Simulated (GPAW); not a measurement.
# Near-edge structure at the S K edge of Al2CdS4 (I-4)

What does one-electron theory with a core hole give for the S K edge of Al2CdS4 (I-4)?

Method: X-ray absorption from dipole matrix elements to empty bands, plane-wave PAW LDA, in GPAW 26.7.0.

## 1. The starting structure

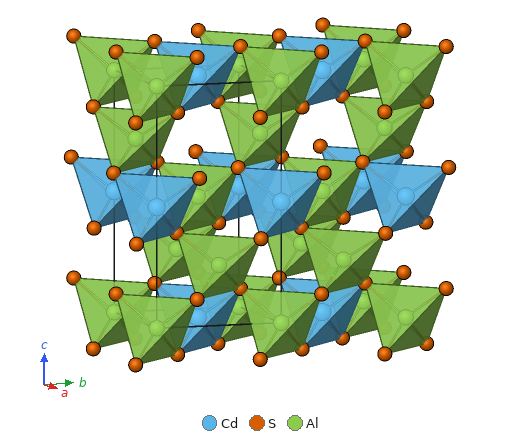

The starting structure, seen slightly off an axis (cadmium blue, sulfur orange, aluminium green). 1×2×1 cells are drawn. This picture shows the conventional cell, with its axes. Some periodic images of atoms are drawn too.

## 2. Ground state of the crystal

The ground state comes first: it tells whether the system has a gap, which decides how the excited electron is treated.

Contents of scf.py:

```python
import numpy as np
from ase import Atoms
from ase.parallel import parprint, paropen
from gpaw import GPAW, PW, FermiDirac, Mixer, MixerDif, setup_paths
from gpaw.test import gen
setup_paths.insert(0, '.')
gen('S', name='nch1s', xcname='LDA', corehole=(1, 0, 0), write_xml=True)
from gpaw.mpi import world
world.barrier()

atoms = Atoms('CdS4Al2',
    cell=[[-2.782, 2.782, 5.16],
     [2.782, -2.782, 5.16],
     [2.782, 2.782, -5.16]],
    scaled_positions=[[0.5, 0.5, 0],
     [0.12, 0.63, 0.01],
     [0.89, 0.88, 0.51],
     [0.62, 0.11, 0.99],
     [0.37, 0.38, 0.49],
     [0, 0, 0],
     [0.75, 0.25, 0.5]],
    pbc=True)
atoms.calc = calc = GPAW(legacy_gpaw=True, mode=PW(430, force_complex_dtype=True), xc='LDA', setups={1: 'nch1s'},
    kpts={'size': (4, 4, 4), 'gamma': True}, occupations=FermiDirac(0.05),
    charge=0, mixer=Mixer(0.1, 5, 50), maxiter=150,
    convergence={'density': 0.0001, 'eigenstates': 1e-6}, txt='scf.txt')
energy = atoms.get_potential_energy() + calc.get_reference_energy()
ef = calc.get_fermi_level()
out = dict(energy=energy, fermi=ef, forces=atoms.get_forces().tolist())
parprint(f'all-electron energy {energy:.4f} eV, Fermi level {ef:.4f} eV')
ev = np.array([[calc.get_eigenvalues(k, s) for k in range(len(calc.get_ibz_k_points()))] for s in range(calc.get_number_of_spins())])
out['homo'], out['lumo'], out['counts'] = ev[ev < ef].max(), ev[ev > ef].min(), sorted(set((ev < ef).sum((0, 2)).tolist()))
out['filled'] = (ev[:, 0] < ef).sum(1).tolist()
import json
with paropen('out.json', 'w') as f:
    json.dump(out, f)
```

On the command line:

```console
$ OMP_NUM_THREADS=1 mpirun -n 4 gpaw python scf.py
```

Numbers of over 12 decimals in the logs are rounded to 6 here.

What it wrote:

```text
Input parameters:
  convergence: {density: 0.0001,
                eigenstates: 1e-06}
  kpts: {gamma: True,
         size: (4, 4, 4)}
  maxiter: 150
  mixer: {backend: pulay,
          beta: 0.1,
          method: separate,
          nmaxold: 5,
          weight: 50}
  mode: {ecut: 430.0,
         force_complex_dtype: True,
         name: pw}
  occupations: {fixmagmom: False,
                name: fermi-dirac,
                width: 0.05}
  setups: {1: nch1s}

Initialize ...

[... PAW data sets ...]

Reference energy: -208491.145040  # eV

Spin-paired calculation

[... convergence settings ...]
Symmetries present (total): 1
  [... symmetry matrices ...]

64 k-points: 4 x 4 x 4 Monkhorst-Pack grid + [1/8,1/8,1/8]
36 k-points in the irreducible part of the Brillouin zone
       k-points in crystal coordinates                weights
   0:     0.00000000    0.00000000    0.00000000          1/64
   1:     0.00000000    0.00000000    0.25000000          2/64
   2:     0.00000000    0.00000000    0.50000000          1/64
   3:     0.00000000    0.25000000   -0.25000000          2/64
   4:     0.00000000    0.25000000    0.00000000          2/64
   5:     0.00000000    0.25000000    0.25000000          2/64
   6:     0.00000000    0.25000000    0.50000000          2/64
   7:     0.00000000    0.50000000    0.00000000          1/64
   8:     0.00000000    0.50000000    0.25000000          2/64
   9:     0.00000000    0.50000000    0.50000000          1/64
          ...
  35:     0.50000000    0.50000000    0.50000000          1/64

Wave functions: Plane wave expansion
  Cutoff energy: 430.000 eV
  Number of coefficients (min, max): 3217, 3254
  Pulay-stress correction: 0.000000 eV/Ang^3 (de/decut=0.000000)
  Using FFTW library
  Wavefunction extrapolation:
    Improved wavefunction reuse through dual PAW basis

Occupation numbers: Fermi-Dirac:
  width: 0.0500  # eV

Eigensolver
   Davidson(niter=2)

Densities:
  Coarse grid: 32*32*32 grid
  Fine grid: 64*64*64 grid
  Total Charge: 0.000000

Density mixing:
  Method: separate
  Backend: pulay
  Linear mixing parameter: 0.1
  old densities: 5
  Width of damping distribution: 1.1
  Damping of long wavelength oscillations: 50

[... Hamiltonian set-up ...]
Number of atoms: 7
Number of atomic orbitals: 33
Number of bands in calculation: 30
Number of valence electrons: 42
Bands to converge: occupied

... initialized

Initializing position-dependent things.

Density initialized from atomic densities
Creating initial wave functions:
  30 bands from LCAO basis set

            S

        Cd

          Al
          S
            S

              S
        Al

Atomic positions and initial magnetic moments

Positions:
   0 Cd     0.000000    0.000000    5.160000    ( 0.0000,  0.0000,  0.0000)
   1 S      1.446640   -1.391000    3.818400    ( 0.0000,  0.0000,  0.0000)
   2 S      1.391000    1.446640    6.501600    ( 0.0000,  0.0000,  0.0000)
   3 S      1.335360    4.173000   -1.341600    ( 0.0000,  0.0000,  0.0000)
   4 S      1.391000    1.335360    1.341600    ( 0.0000,  0.0000,  0.0000)
   5 Al     0.000000    0.000000    0.000000    ( 0.0000,  0.0000,  0.0000)
   6 Al     0.000000    2.782000    2.580000    ( 0.0000,  0.0000,  0.0000)

Unit cell:
           periodic     x           y           z      points  spacing
  1. axis:    yes   -2.782000    2.782000    5.160000    32     0.1530
  2. axis:    yes    2.782000   -2.782000    5.160000    32     0.1530
  3. axis:    yes    2.782000    2.782000   -5.160000    32     0.1229

  Lengths:   6.488809   6.488809   6.488809
  Angles:  129.224990 129.224990  74.648824

Effective grid spacing dv^(1/3) = 0.1696

iter:   1   -36.313670
iter:   2   -35.824969   -1.44  -0.98
iter:   3   -35.006324   -1.38  -1.05
iter:   4   -34.992306   -2.50  -1.38
iter:   5   -34.986594c  -2.20  -1.49
iter:   6   -34.962406   -3.47  -2.10
iter:   7   -34.966362   -2.42  -2.25
iter:   8   -34.951724c  -3.34  -2.30
iter:   9   -34.951628c  -4.34  -3.04
iter:  10   -34.951893c  -4.72  -3.13
iter:  11   -34.951613c  -4.50  -3.12
iter:  12   -34.951623c  -5.77  -3.58
iter:  13   -34.951593c  -5.30  -3.53
iter:  14   -34.951586c  -6.41c -3.93
iter:  15   -34.951585c  -7.49c -4.11c

Converged after 15 iterations.

Dipole moment: (-2.284771, 2.284771, 0.000000) |e|*Ang

Energy contributions relative to reference atoms: (reference = -208491.145040)

Kinetic:        +33.423437
Potential:      -32.189010
External:        +0.000000
XC:             -36.409498
Entropy (-ST):   -0.000000
Local:           +0.223486
SIC:             +0.000000
--------------------------
Free energy:    -34.951585
Extrapolated:   -34.951585

Showing only first 2 kpts
 Kpt  Band  Eigenvalues  Occupancy
  0    19      2.74700    2.00000
  0    20      2.88346    2.00000
  0    21      5.25857    0.00000
  0    22      5.85358    0.00000

  1    19      2.41705    2.00000
  1    20      2.69595    2.00000
  1    21      6.40168    0.00000
  1    22      6.79651    0.00000

Fermi level: 3.92982

Gap: 2.375 eV
Transition (v -> c):
  (s=0, k=0, n=20, [0.00, 0.00, 0.00]) -> (s=0, k=0, n=21, [0.00, 0.00, 0.00])
No difference between direct/indirect transitions

Forces in eV/Ang:
  0 Cd   -0.00000   -0.00000   -0.00000
  1 S     0.37788   -1.43024   -0.57133
  2 S     1.43024    0.37788    0.57133
  3 S    -0.37788    1.43024   -0.57133
  4 S    -1.43024   -0.37788    0.57133
  5 Al    0.00000    0.00000    0.00000
  6 Al   -0.00000    0.00000    0.00000
Scalar-relativistic atomic LDA calculation for S (Sulfur, Z=16)
Core hole in 1s state (1s occupation: 2.0)
450 radial gridpoints.
|------------------------------------------------|
|------------------------------------------------|
[... the atom generator's iteration count ...]

Energy contributions:
-------------------------
Kinetic:     +398.923399
XC:           -24.210329
Potential:   -772.509196
-------------------------
Total:       -397.796126

state      eigenvalue         ekin         rmax
-----------------------------------------------
1s^2.0 :   -88.078630   121.519046        0.063
2s^2.0 :    -7.745453    18.438857        0.389
2p^6.0 :    -5.751715    17.606302        0.325
3s^2.0 :    -0.634959     2.788351        1.406
3p^4.0 :    -0.261139     1.948270        1.598
-----------------------------------------------
(units: Bohr and Hartree)

Generating PAW setup
Kinetic energy of the core from tauc = 386.637961197899
Cutoffs:
rc(s)=1.840
rc(p)=1.850
rc(d)=1.700
rc(vbar)=1.720
rc(comp)=1.430
rc(nct)=1.850

Kinetic energy of the core states: 385.553617
Charge: 0.0
Core electrons: 10.0
Valence electrons: 6.0
Pseudo-core charge: 0.059824
Shape function alpha=4.890
Pseudo-electron charge 6.430847
state    eigenvalue         norm
--------------------------------
3s(2) :    -0.634959     1.191395
*s    :     0.365041
3p(4) :    -0.261139     0.997058
*p    :     0.738861
*d    :     0.000000
--------------------------------

Diagonalizing with gridspacing h=0.050

state   all-electron     PAW
-------------------------------
3s:      -0.634959    -0.635587
3p:      -0.261139    -0.261554
*d:                    0.043150
*f:                    0.074695
-------------------------------
all-electron energy -208526.0966 eV, Fermi level 3.9298 eV
```

Run time: 17 s. Hardware: 4 MPI ranks of Intel Xeon Platinum 8488C (Sapphire Rapids), shared host; peak memory 0.23 GiB; 65 s of CPU time.

The mesh shows a gap of 2.38 eV, so the hole is first treated in a charged cell, without the excited electron.

## 3. Reference energy of the cell

The photon energy needs a difference of total energies, so the cell and mesh of the coming hole run are first run without a hole.

This run holds the same structure in another cell (a 6.489 → 5.564 Å, b 6.489 → 5.564 Å, α 129.2 → 115.4°, β 129.2 → 115.4°, γ 74.6 → 90.0°).

scf.py, as its differences from that of step 2:

```diff
@@ -11,10 +11,10 @@
 atoms = Atoms('CdS4Al2',
-    cell=[[-2.782, 2.782, 5.16],
-     [2.782, -2.782, 5.16],
-     [2.782, 2.782, -5.16]],
+    cell=[[-5.564, 0, 0],
+     [0, 5.564, 0],
+     [2.782, -2.782, -5.16]],
     scaled_positions=[[0.5, 0.5, 0],
-     [0.12, 0.63, 0.01],
-     [0.89, 0.88, 0.51],
-     [0.62, 0.11, 0.99],
-     [0.37, 0.38, 0.49],
+     [0.37, 0.38, 0.26],
+     [0.12, 0.63, 0.74],
+     [0.89, 0.88, 0.26],
+     [0.62, 0.11, 0.74],
      [0, 0, 0],
@@ -23,3 +23,3 @@
 atoms.calc = calc = GPAW(legacy_gpaw=True, mode=PW(430, force_complex_dtype=True), xc='LDA', setups={1: 'nch1s'},
-    kpts={'size': (4, 4, 4), 'gamma': True}, occupations=FermiDirac(0.05),
+    kpts={'size': (4, 4, 4), 'gamma': True}, occupations=FermiDirac(0.02),
     charge=0, mixer=Mixer(0.1, 5, 50), maxiter=150,
```

What it wrote:

```text
Input parameters:
  convergence: {density: 0.0001,
                eigenstates: 1e-06}
  kpts: {gamma: True,
         size: (4, 4, 4)}
  maxiter: 150
  mixer: {backend: pulay,
          beta: 0.1,
          method: separate,
          nmaxold: 5,
          weight: 50}
  mode: {ecut: 430.0,
         force_complex_dtype: True,
         name: pw}
  occupations: {fixmagmom: False,
                name: fermi-dirac,
[...]
3s(2) :    -0.634959     1.191395
*s    :     0.365041
3p(4) :    -0.261139     0.997058
*p    :     0.738861
*d    :     0.000000
--------------------------------

Diagonalizing with gridspacing h=0.050

state   all-electron     PAW
-------------------------------
3s:      -0.634959    -0.635587
3p:      -0.261139    -0.261554
*d:                    0.043150
*f:                    0.074695
-------------------------------
all-electron energy -208526.0966 eV, Fermi level 3.6299 eV
[key lines of the parts left out:]
Converged after 15 iterations.
Dipole moment: (-2.284770, -2.284770, -0.000000) |e|*Ang
Free energy:    -34.951587
Fermi level: 3.62985
```

The job ended after 18 s (4 MPI ranks; peak memory 0.23 GiB; 69 s of CPU time).

Reference energy: -208526.097 eV with the cores included.

(Continued in part 2 of 2.)

[Banner, clock and machine lines of the logs are left out without a mark of their own.]

[Logs are printed without paths, hosts, clocks, repeated set-up lines and the standing remarks that a program may print on its own settings, such as how far it seeks lower states.]

[Hosts, paths, dates, database ids (printed as entryN), source tags and the programs' standing remarks are cut or masked in the printed files.]

[Lists of maxima count a maximum above −3 eV only where it reaches 4 % of the highest in the window and stands out from its surroundings by 2 % of it (1.5 % where it reaches 55 %); shoulders and weaker maxima are passed over, and of the rest the first, up to two pre-edge ones and the few strongest are named.]
